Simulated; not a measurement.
# Spin waves in SrMn₂P₂

SrMn₂P₂ in the trigonal space group P3̄m1, a = 3.852 Å and c = 7.126 Å. Magnons computed with PBEsol, from exchange couplings between the atomic moments.

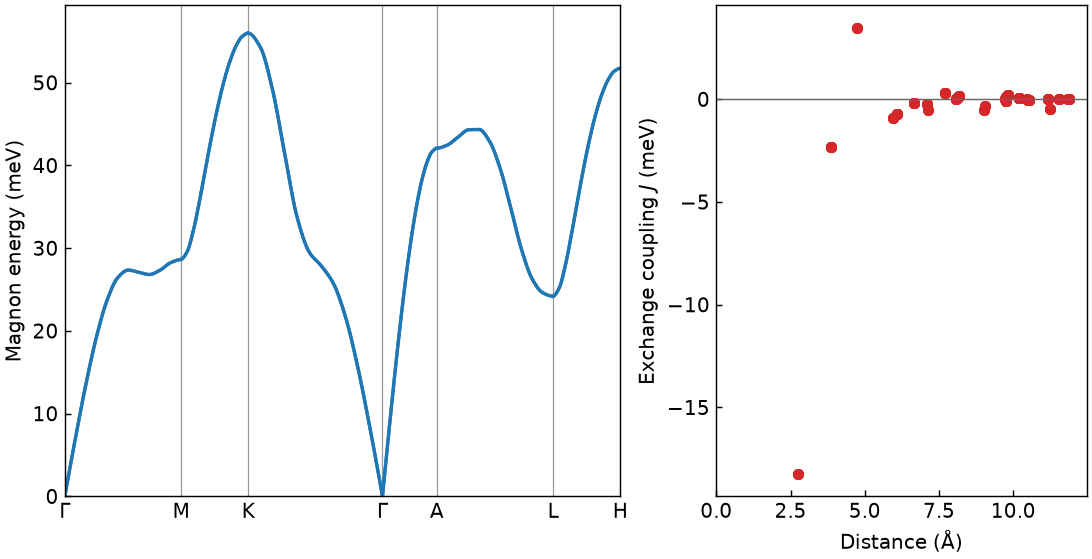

The order computed is antiferromagnetic, with moments of 2.39 μB on Mn. Of the magnetic orders that were compared for this material it has the lowest energy; the real crystal may still order differently. Two branches, one for each magnetic atom of the cell and coinciding, reach up to 56.0 meV, at K. From Γ towards M the energy starts out roughly in proportion to the wavevector, as it should in an antiferromagnet. The right-hand panel shows the strongest couplings. The largest, −18.2 meV between Mn atoms 2.74 Å apart, favours antiparallel moments. Energies are minus the sum of J e·e′ over all pairs, each counted twice, with unit vectors e. The energy of a magnon is set by couplings divided by the moment that turns. Here that is 2.7 μB an atom, more than the 2.4 μB inside the region counted as the atom: part of the spin density lies outside it. Spin–orbit coupling, which would open a small gap at Γ, and the damping by electron–hole excitations are left out. In a metal that damping can wash out the upper part of the spectrum.

Run time: 14 min on 8 threads of Arm Neoverse V1, shared host (SCF, exchange couplings and bands, from a saved state, PBEsol, spin-polarised, SrMn2P2, 5 atoms, k-mesh 14×14×6, cutoff 420 eV). The earlier runs whose files it reads are not counted.
